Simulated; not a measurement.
# Cu: relaxing cell and atoms and elastic constants

The task, for Cu: 2 runs in a chain (relaxing cell and atoms and elastic constants).

Program: an electronic-structure code. Level of theory: DFT PBEsol, scalar-relativistic, plane waves, PAW. These are calculated values, not measurements.

**Experimental background.**

“Multiple origins of extra electron diffractions in fcc metals”, 2023, arxiv:2311.10326 quotes, for a bulk crystal of Cu at 300 K: lattice constant a 3.615 Å.

The results are compared with them further down.

## Step 1: The starting structure

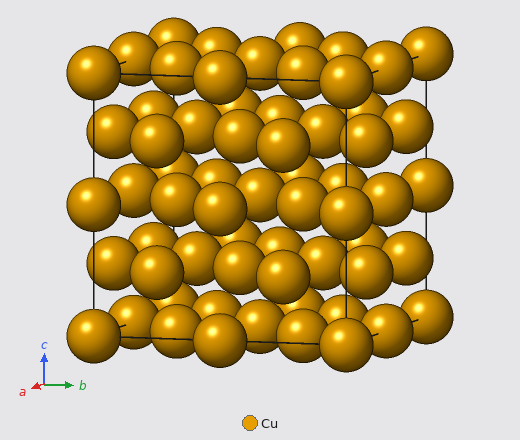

The starting structure, seen slightly off an axis (copper amber). Atoms on the faces are drawn again on the opposite ones.

Structure file:

```
Cu
1.0
     7.22000    0.00000    0.00000
     0.00000    7.22000    0.00000
     0.00000    0.00000    7.22000
Cu
32
Cartesian
  3.6100 0.0000 0.0000
  5.4150 1.8050 0.0000
  5.4150 0.0000 1.8050
  0.0000 0.0000 0.0000
  1.8050 1.8050 0.0000
  3.6100 3.6100 0.0000
  5.4150 5.4150 0.0000
  1.8050 0.0000 1.8050
  3.6100 1.8050 1.8050
  5.4150 3.6100 1.8050
  3.6100 0.0000 3.6100
  5.4150 1.8050 3.6100
  5.4150 0.0000 5.4150
  0.0000 3.6100 0.0000
  1.8050 5.4150 0.0000
  0.0000 1.8050 1.8050
  1.8050 3.6100 1.8050
  3.6100 5.4150 1.8050
  0.0000 0.0000 3.6100
  1.8050 1.8050 3.6100
  3.6100 3.6100 3.6100
  5.4150 5.4150 3.6100
  1.8050 0.0000 5.4150
  3.6100 1.8050 5.4150
  5.4150 3.6100 5.4150
  0.0000 5.4150 1.8050
  0.0000 3.6100 3.6100
  1.8050 5.4150 3.6100
  0.0000 1.8050 5.4150
  1.8050 3.6100 5.4150
  3.6100 5.4150 5.4150
  0.0000 5.4150 5.4150
```

## Step 2: Relaxing cell and atoms: Cu, no spin

The input, input.yaml:

```yaml
crystal:
  lattice:
    - [7.22, 0.0, 0.0]
    - [0.0, 7.22, 0.0]
    - [0.0, 0.0, 7.22]
  atoms:
    - { symbol: Cu, position: [0.5, 0.0, 0.0] }
    - { symbol: Cu, position: [0.75, 0.25, 0.0] }
    - { symbol: Cu, position: [0.75, 0.0, 0.25] }
    - { symbol: Cu, position: [0.0, 0.0, 0.0] }
    - { symbol: Cu, position: [0.25, 0.25, 0.0] }
    - { symbol: Cu, position: [0.5, 0.5, 0.0] }
    - { symbol: Cu, position: [0.75, 0.75, 0.0] }
    - { symbol: Cu, position: [0.25, 0.0, 0.25] }
    - { symbol: Cu, position: [0.5, 0.25, 0.25] }
    - { symbol: Cu, position: [0.75, 0.5, 0.25] }
    - { symbol: Cu, position: [0.5, 0.0, 0.5] }
    - { symbol: Cu, position: [0.75, 0.25, 0.5] }
    - { symbol: Cu, position: [0.75, 0.0, 0.75] }
    - { symbol: Cu, position: [0.0, 0.5, 0.0] }
    - { symbol: Cu, position: [0.25, 0.75, 0.0] }
    - { symbol: Cu, position: [0.0, 0.25, 0.25] }
    - { symbol: Cu, position: [0.25, 0.5, 0.25] }
    - { symbol: Cu, position: [0.5, 0.75, 0.25] }
    - { symbol: Cu, position: [0.0, 0.0, 0.5] }
    - { symbol: Cu, position: [0.25, 0.25, 0.5] }
    - { symbol: Cu, position: [0.5, 0.5, 0.5] }
    - { symbol: Cu, position: [0.75, 0.75, 0.5] }
    - { symbol: Cu, position: [0.25, 0.0, 0.75] }
    - { symbol: Cu, position: [0.5, 0.25, 0.75] }
    - { symbol: Cu, position: [0.75, 0.5, 0.75] }
    - { symbol: Cu, position: [0.0, 0.75, 0.25] }
    - { symbol: Cu, position: [0.0, 0.5, 0.5] }
    - { symbol: Cu, position: [0.25, 0.75, 0.5] }
    - { symbol: Cu, position: [0.0, 0.25, 0.75] }
    - { symbol: Cu, position: [0.25, 0.5, 0.75] }
    - { symbol: Cu, position: [0.5, 0.75, 0.75] }
    - { symbol: Cu, position: [0.0, 0.75, 0.75] }
scf:
  occupations: { method: gaussian, width: 0.1 }
output:
  forces: true
  stress: true
  eigenvalues: true
  write_density: true
  write_potential: true
  elf: true
  volumetric_format: npy
kpoints:
  mp_grid: { grid: [8, 8, 8] }
hamiltonian:
  xc: pbesol
relax:
  f_tol: 0.003
  max_steps: 60
  cell: { stress_tol: 0.02 }
```

The run is started by

```bash
dft run input.yaml --threads 8 --pin off --max-ram 16384MiB --backend cpu --events-out ev --progress --plain --runs-dir out
```

What it wrote:

```text
Warning: RAYON_NUM_THREADS=8 ignored (pool sized by the plan → 8); use --threads N
Engine: dft, x86_64-unknown-linux-gnu
Pseudopotentials: kind: paw
Pseudopotential: Cu, paw, valence charge 19, recommended cutoff 420 eV (normal), Cu.paw
Functional definition: PBEsol
  exchange = pbesol_x
  correlation = pbesol_c
Crystal: 32 atoms, lattice volume = 376.367 Å³
Basis set: ecut = 420 eV, 7249 PW (Γ), exchange–correlation on 100×100×100 points (8 copies of the dense FFT grid, shifted against one another)
Bands: 365, of which v1, the nominal top of the filled ones, is band 304 counted from 1 (303 counted from 0)
Symmetry: 1536 space group operations
Space group: Fm-3m (ITA 225), of the structure as read, at distance tolerance 7.2e-5 Å
k-points: 35 of 512
Non-local potential: Cu, projectors of the file, l = 0: 3, l = 1: 2, l = 2: 3, l = 3: 1
PAW form: soft (Blöchl's): semilocal exchange-correlation on the pseudo side does not see the compensation charge
PAW frozen core: Cu, regenerated for the run's functional, and the local potential with it (the file was generated under x = pbe(κ = 0.804, μ = 0.2195149727645171), c = pbe(β = 0.06672455060314922))
PAW one-centre angular grid: Cu, 590 points (default); XC on 64 Gauss nodes
Initial density: superposition of atomic densities (neutral atoms: chi_scale 0, normalization atom), corrected by the library's trained network
Initial wavefunctions: pseudopotential atomic-orbital guess
Functional: x = pbesol(κ = 0.804, μ = 0.12345679012345678), c = pbesol(β = 0.046)
SCF iter   1: F=—  HF=-210840.686373 eV  |F-HF|=—  |Δ(HF+E_count)|=         —  Δρ=2.08e-2  dr2=8.46e-1  ethr=1.77e-3  ⟨swp⟩=4.9  Hψ=40537  notcnv=0  defer=623
preconditioner: auto → Kerker (q_TF=auto, 2.955 Å⁻¹)  [metal: Δε(μ)=0.011 eV  Ē_g=10.020 eV  σ=0.100 eV  W_gap=0.06  n_scr=170 (ndim 8)  ℏωp=35.9 eV  f_vac=0.000  D(μ)=9.27/eV (n_scr^D=56)]
SCF iter   2: F=—  HF=-210840.501200 eV  |F-HF|=—  |Δ(HF+E_count)|=   1.85e-1  Δρ=2.23e-3  dr2=1.28e-2  ethr=1.39e-4  ⟨swp⟩=2.0  Hψ=20478  notcnv=0  defer=1792
SCF iter   3: F=—  HF=-210840.493989 eV  |F-HF|=—  |Δ(HF+E_count)|=   7.21e-3  Δρ=2.30e-3  dr2=1.34e-2  ethr=2.10e-6  ⟨swp⟩=2.0  Hψ=19059  notcnv=0  defer=1792
SCF iter   4: F=—  HF=-210840.489296 eV  |F-HF|=—  |Δ(HF+E_count)|=   4.69e-3  Δρ=2.56e-4  dr2=8.22e-5  ethr=2.10e-6  ⟨swp⟩=2.0  Hψ=15134  notcnv=0  defer=1792
SCF iter   5: F=—  HF=-210840.487690 eV  |F-HF|=—  |Δ(HF+E_count)|=   1.61e-3  Δρ=7.04e-5  dr2=1.25e-5  ethr=1.35e-8  ⟨swp⟩=2.3  Hψ=22935  notcnv=0  defer=1792
SCF iter   6: F=—  HF=-210840.487688 eV  |F-HF|=—  |Δ(HF+E_count)|=   1.72e-6  Δρ=1.18e-5  dr2=4.07e-7  ethr=2.06e-9  ⟨swp⟩=2.0  Hψ=15891  notcnv=0  defer=1792
SCF iter   7: F=-210840.487688 eV  HF=-210840.487688 eV  |F-HF|=7.86e-10  |Δ(HF+E_count)|=   2.56e-8  Δρ=1.61e-6  dr2=8.09e-9  ethr=1.64e-11  ⟨swp⟩=12.5  Hψ=92093  notcnv=0
SCF 1 converged in 7 iterations: F = -210840.487688 eV  dr2 = 8.09e-9
relax step   1: F+E_penalty+E_count = -210840.48768796 eV  Δ(F+E_penalty+E_count) = +0.000e0 eV  max|allowed force component| = 2.949e-28 eV/Å  Δτ_max = 0.0000 Å  P = -5.934 GPa  Ω = 376.367 Å³  (7 SCF iters, dr2 threshold 1.00e-7 eV, accepted)
[... 15 lines left out ...]
relax step   2: F+E_penalty+E_count = -210840.71191251 eV  Δ(F+E_penalty+E_count) = -2.242e-1 eV  max|allowed force component| = 2.258e-28 eV/Å  Δτ_max = 0.0000 Å  P = -2.852 GPa  Ω = 368.452 Å³  energy of the carried Pulay correction = +5.491e-3 eV  (6 SCF iters, dr2 threshold 3.20e-6 eV, accepted)
[... 23 lines left out ...]
relax step   4: F+E_penalty+E_count = -210840.77540619 eV  Δ(F+E_penalty+E_count) = -3.474e-5 eV  max|allowed force component| = 7.021e-28 eV/Å  Δτ_max = 0.0000 Å  P = +0.001 GPa  Ω = 361.953 Å³  energy of the carried Pulay correction = +1.009e-2 eV  (6 SCF iters, dr2 threshold 1.55e-7 eV, accepted)
[... 24 lines left out ...]
relax step   6: F+E_penalty+E_count = -210840.76357580 eV  Δ(F+E_penalty+E_count) = +5.074e-5 eV  max|allowed force component| = 3.018e-28 eV/Å  Δτ_max = 0.0000 Å  P = +0.000 GPa  Ω = 362.031 Å³  energy of the carried Pulay correction = -5.975e-5 eV  (6 SCF iters, dr2 threshold 3.33e-9 eV, accepted)
[... 15 lines left out ...]
relax step   7: F+E_penalty+E_count = -210840.76369348 eV  Δ(F+E_penalty+E_count) = -1.177e-4 eV  max|allowed force component| = 3.672e-28 eV/Å  Δτ_max = 0.0000 Å  P = -0.001 GPa  Ω = 362.031 Å³  stress off target by 5.56e-4 GPa  SCF on the basis re-selected at this cell (its energy is not comparable with the rows above)  (9 SCF iters)
[... 1 line left out ...]
SCF converged after 9 iterations
Free energy (F): -210840.763693 eV
Harris-Foulkes:  -210840.763693 eV  (|F-HF|=1.46e-10)
Internal energy: -210840.720023 eV  (E = F + TS)
E sigma→0 (E₀):  -210840.741858 eV
Entropy (-TS):   -0.043670 eV (-1.365 meV/atom)
Fermi energy:    17.557403 eV
--- Per-component energies (eV) ---
  E_band       = -11057.602297
  E_kinetic    = 9620.622903
  E_local      = -127038.503559  (includes V_loc(G=0)·N_el)
  E_nonlocal   = 12513.315460
  E_hartree    = 55952.126461
  E_xc         = -2861.022433
  E_vxc        = -3708.698084  (∫ρ·V_xc dr)
  E_paw        = -52024.985271  (= ΣΔE_a)
  E_vpaw       = -14348.598906  (= ΣTr[D̂ρ^β])
  E_aug_tail   = 0.006968  (compensation charges beyond the density's cutoff)
  E_ewald      = -107008.879023
  E_core_change = 6.598470  (= ΣΔE_core)
  E_smearing   = -0.043670  (= −TS)
  E_closure    = -0.000000  (closes the sum)
  Σ components = -210840.763693   (vs F -210840.763693, Δ=0.00e0)
--- Forces (eV/Å), atoms counted from 1 ---
  atom   1  Cu     0.00000000     0.00000000    -0.00000000
  atom   2  Cu    -0.00000000     0.00000000     0.00000000
  atom   3  Cu     0.00000000     0.00000000     0.00000000
  atom   4  Cu     0.00000000     0.00000000    -0.00000000
  atom   5  Cu     0.00000000     0.00000000     0.00000000
  atom   6  Cu    -0.00000000    -0.00000000    -0.00000000
  atom   7  Cu    -0.00000000    -0.00000000     0.00000000
  atom   8  Cu     0.00000000    -0.00000000     0.00000000
  atom   9  Cu     0.00000000    -0.00000000    -0.00000000
  atom  10  Cu    -0.00000000    -0.00000000     0.00000000
  atom  11  Cu     0.00000000     0.00000000    -0.00000000
  atom  12  Cu    -0.00000000     0.00000000    -0.00000000
  atom  13  Cu    -0.00000000     0.00000000     0.00000000
  atom  14  Cu     0.00000000    -0.00000000    -0.00000000
  atom  15  Cu    -0.00000000    -0.00000000     0.00000000
  atom  16  Cu     0.00000000     0.00000000    -0.00000000
  atom  17  Cu    -0.00000000    -0.00000000     0.00000000
  atom  18  Cu    -0.00000000     0.00000000     0.00000000
  atom  19  Cu     0.00000000     0.00000000    -0.00000000
  atom  20  Cu     0.00000000    -0.00000000     0.00000000
  atom  21  Cu    -0.00000000    -0.00000000     0.00000000
  atom  22  Cu    -0.00000000     0.00000000     0.00000000
  atom  23  Cu     0.00000000    -0.00000000    -0.00000000
  atom  24  Cu     0.00000000    -0.00000000     0.00000000
  atom  25  Cu    -0.00000000    -0.00000000     0.00000000
  atom  26  Cu     0.00000000     0.00000000    -0.00000000
  atom  27  Cu     0.00000000     0.00000000     0.00000000
  atom  28  Cu    -0.00000000    -0.00000000     0.00000000
  atom  29  Cu     0.00000000     0.00000000    -0.00000000
  atom  30  Cu    -0.00000000     0.00000000     0.00000000
  atom  31  Cu    -0.00000000     0.00000000     0.00000000
  atom  32  Cu     0.00000000     0.00000000    -0.00000000
  max |Σ_I F_I| component: 2.46e-28 eV/Å
--- Stress (GPa, compression-positive) ---
       -0.000556       0.000000       0.000000
       -0.000000      -0.000556      -0.000000
        0.000000       0.000000      -0.000556
  P = ⅓ Tr σ = -0.0006 GPa (-0.006 kbar)
--- Band table (eV; the first three rows and the last of 35) ---
[... 4 lines left out ...]
--- Relaxed structure (5 steps of the walk, 5 accepted, 2 SCFs on fresh bases) ---
  F+E_penalty+E_count = -210840.76369348 eV   max|allowed force component| = 3.672e-28 eV/Å   (the final SCF, on the basis selected at the relaxed cell)
  cell:  # Å, volume = 362.0315 Å³
    - [7.127142477918495, -4.0678687306815746e-33, -1.6290596297499678e-32]
    - [-4.0678687306815746e-33, 7.127142477918494, 2.6865218091432888e-33]
    - [-1.6290596297499678e-32, 2.6865218091432888e-33, 7.127142477918494]
  atoms:
    - { symbol: Cu, position: [0.5, 6.82503091227842e-36, 9.898899796476537e-37] }
    - { symbol: Cu, position: [0.75, 0.25, -4.289523245107446e-36] }
    - { symbol: Cu, position: [0.75, 1.5629841781079272e-37, 0.25] }
    - { symbol: Cu, position: [-2.452148510970021e-35, -9.551569978867821e-37, -2.066612413648758e-36] }
    - { symbol: Cu, position: [0.25, 0.25, 4.3416227176912114e-37] }
    - { symbol: Cu, position: [0.5, 0.5, 5.9914393504296603e-36] }
    - { symbol: Cu, position: [0.75, 0.7500000000000001, -1.2330208518697265e-36] }
    - { symbol: Cu, position: [0.25, 7.120261256789763e-37, 0.25] }
    - { symbol: Cu, position: [0.5, 0.25, 0.25] }
    - { symbol: Cu, position: [0.75, 0.5, 0.25] }
    - { symbol: Cu, position: [0.5, -4.2895232450693e-36, 0.5] }
    - { symbol: Cu, position: [0.75, 0.25, 0.5] }
    - { symbol: Cu, position: [0.75, -1.3181166571006166e-35, 0.7500000000000001] }
    - { symbol: Cu, position: [-4.897350425585113e-35, 0.5, 1.043726101341351e-35] }
    - { symbol: Cu, position: [0.25, 0.7500000000000001, -8.457481054135928e-36] }
    - { symbol: Cu, position: [-3.007876218835231e-35, 0.25, 0.25] }
    - { symbol: Cu, position: [0.25, 0.5, 0.25] }
    - { symbol: Cu, position: [0.5, 0.7500000000000001, 0.25] }
    - { symbol: Cu, position: [-1.7852752615253124e-35, 1.2677538335997706e-36, 0.5] }
    - { symbol: Cu, position: [0.25, 0.25, 0.5] }
    - { symbol: Cu, position: [0.5, 0.5, 0.5] }
    - { symbol: Cu, position: [0.75, 0.7500000000000001, 0.5] }
    - { symbol: Cu, position: [0.25, -1.0402528031641984e-35, 0.7500000000000001] }
    - { symbol: Cu, position: [0.5, 0.25, 0.7500000000000001] }
    - { symbol: Cu, position: [0.75, 0.5, 0.7500000000000001] }
    - { symbol: Cu, position: [-2.896730677263142e-35, 0.7500000000000001, 0.25] }
    - { symbol: Cu, position: [-6.94659634526044e-38, 0.5, 0.5] }
    - { symbol: Cu, position: [0.25, 0.7500000000000001, 0.5] }
    - { symbol: Cu, position: [-4.786204884011588e-35, 0.25, 0.7500000000000001] }
    - { symbol: Cu, position: [0.25, 0.5, 0.7500000000000001] }
    - { symbol: Cu, position: [0.5, 0.7500000000000001, 0.7500000000000001] }
    - { symbol: Cu, position: [-2.6744395941133114e-35, 0.7500000000000001, 0.7500000000000001] }
```

It took 7.7 min on 8 threads of Intel Xeon Platinum 8259CL at 2.50GHz (Skylake/Cascade Lake), shared host; peak memory 6.9 GiB.

Relaxation path:

```
step  energy from step 1 (eV/cell)  largest force component (eV/Å)  pressure (GPa)  volume (Å³)
   1                        0.0000                          0.0000           -5.93       376.37
   2                       -0.2242                          0.0000           -2.85       368.45
   3                       -0.2877                          0.0000            0.25       361.42
   4                       -0.2877                          0.0000            0.00       361.95
   5                       -0.2759                          0.0000            0.04       361.95
   6                       -0.2759                          0.0000            0.00       362.03
   7                       -0.2760                          0.0000            0.00       362.03
```

Step 1 is the start. Steps 5, 7 each repeat the geometry before them on a plane-wave basis chosen anew, so the energy can jump there without any move.

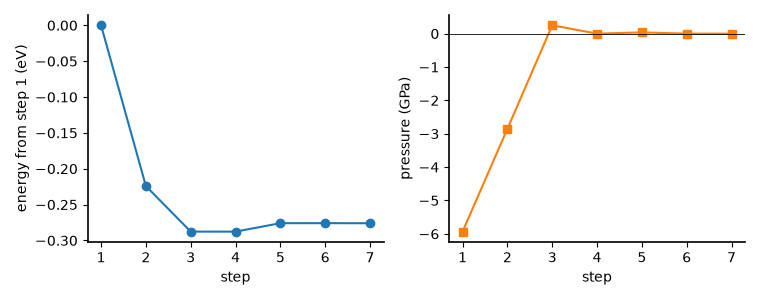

Energy and pressure along the relaxation.

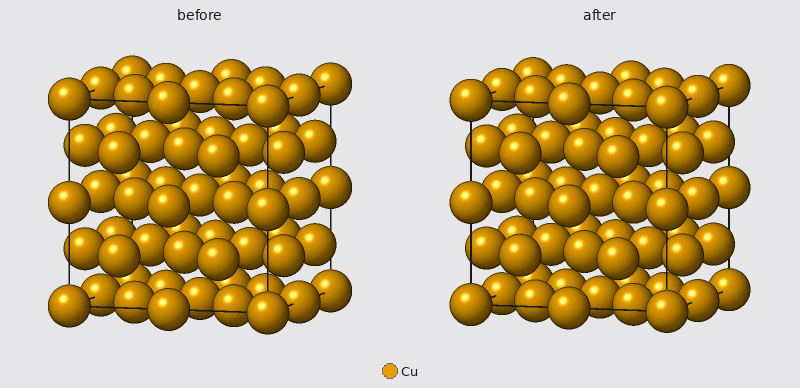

The structure before (left) and after (right) the relaxation, drawn at the same scale.

|  | before | after | change |
| --- | --- | --- | --- |
| a (Å) | 7.220 | 7.127 | -1.3 % |
| b (Å) | 7.220 | 7.127 | -1.3 % |
| c (Å) | 7.220 | 7.127 | -1.3 % |
| volume (Å³/atom) | 11.76 | 11.31 | -3.8 % |
| shortest distance (Å) | 2.553 | 2.520 | -1.3 % |
| space group (0.01 Å) | Fm-3m | Fm-3m | same |

Forces and stress were held to the start's 1536 operations: a distortion of lower symmetry was not tested.

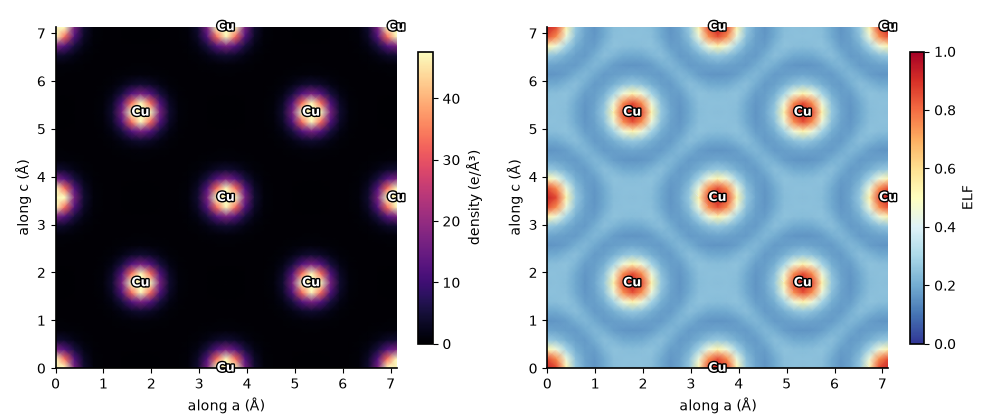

Density (left) and ELF (right) in a lattice plane of the grid's cell (edges 7.13 and 7.13 Å, at 0.000 of the third edge), which holds Cu. Only atoms in the plane are labelled; the density scale stops at 47.66 e/Å³. Both are smooth fields of the valence electrons: close to the nuclei they are not physical.

(Continued in part 2 of 2.)
